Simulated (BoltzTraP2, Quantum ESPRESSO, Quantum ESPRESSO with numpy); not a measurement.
## InP: Seebeck coefficient, 300 K against p-type doping, fitted and tested on a withheld row

The database entry behind the starting cell differs from later determinations by our own check (0.1 to 0.3 % short, probably kX units), so it need not match the best structure at ambient conditions.

System: InP, 1 In and 1 P in the cell, space group F-43m. Cell as run: a = 4.144, b = 4.144, c = 4.144 Å, angles 60.0, 60.0, 60.0°, 2 atoms. From the study “InP: band edges, effective masses and transport”.

Method: DFT LDA, scalar-relativistic, plane waves, GBRV ultrasoft pseudopotentials (Quantum ESPRESSO 7.5). Settings shared by all rows: cutoff 40 Ry. The valence top is 3-fold degenerate, so holes have several branches whose masses depend on direction. Spin–orbit coupling, left out here, would split a branch off, which lowers the hole density of states and the p-type Seebeck coefficient. Semilocal functionals usually give gaps that are too small, and light masses that are too light along with them. Spin–orbit coupling is left out, which can shift and split bands of the heavier elements.

Boltzmann transport in rigid bands with a constant relaxation time, without phonon drag. Mean of the diagonal.

Results; the value marked ? is withheld:

```csv
p-type doping (cm⁻³),"Seebeck coefficient, 300 K (μV/K)"
1.000e17,749.0
1.000e18,551.1
3.000e18,456.7
1.000e19,?
3.000e19,261.8
1.000e20,164.4
3.000e20,87.3
1.000e21,42.6
```

**Question.** Fit the rows given and predict the Seebeck coefficient, 300 K at p-type doping = 1.000e19 cm⁻³.

**Law.** For a non-degenerate semiconductor the Seebeck coefficient moves by (k/e) ln 10 = 198 μV/K for each decade of carriers, a straight line in log10 n. Only rows with |S| over 200 μV/K (a picked bound, near the onset of degeneracy) and past any maximum of |S| are used. In symbols, S = c0 + c1 log10 n, with Seebeck coefficient, 300 K in μV/K.

**Fit.** Least squares on 4 rows: the means are 18.2385 for log10 n and 504.65 for the value; the sums about the means are Sxx = 3.18153 and Sxy = -625.912. So c1 = Sxy/Sxx = -196.733 and c0 = 504.65 − c1 × 18.2385 = 4092.76.

```csv
p-type doping (cm⁻³),log10 n,computed,fit,computed − fit
1.000e17,17,749.0,748.30,0.70
1.000e18,18,551.1,551.57,-0.47
3.000e18,18.477,456.7,457.72,-1.02
3.000e19,19.477,261.8,260.99,0.81
```

The slope is -197 μV/K a decade, 99 % of the non-degenerate 198.

**Prediction.** At p-type doping = 1.000e19 cm⁻³, log10 n = 19, so the law predicts 354.83 μV/K. The computed value is 354.0 μV/K, 0.83 below the prediction (0.2 % of it). The row lies between fitted rows, so this is an interpolation. The miss is about equal to the rms residual of the fit, 0.78.

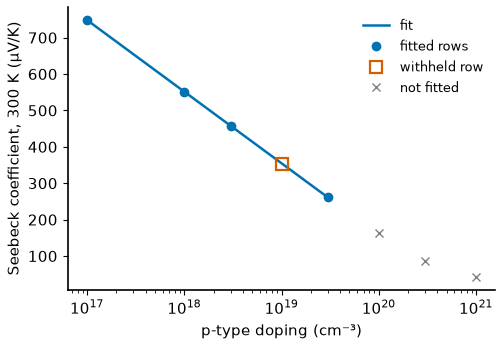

The rows, the fitted law and the withheld row.

Measured cost of this study's runs, whether or not they are used above (Quantum ESPRESSO's pw.x, LDA, InP, 2 atoms, cutoff 40 Ry), all on 4 MPI ranks of Arm Neoverse V2, shared host:

| run | k-mesh | dense mesh | runs | wall time |
| --- | --- | --- | --- | --- |
| SCF | 6×6×6 | – | 1 | 2.1 s |
| SCF | 10×10×10 | – | 1 | 4.8 s |
| states at fixed density | 20×20×20 | 20×20×20 | 1 | 20 s |
| bands at fixed density | – | – | 2 | 4.6 to 12 s each |

Each time is that of one step. Some steps read the files of earlier runs, which need not all be listed here.

[Launcher and loader lines and one remark on files are left out of these logs.]

[Logs are printed without paths, hosts, clocks, repeated set-up lines and the standing remarks that a program may print on its own settings, such as how far it seeks lower states.]

[Hosts, paths, dates, database ids (printed as entryN), source tags and the programs' standing remarks are cut or masked in the printed files.]
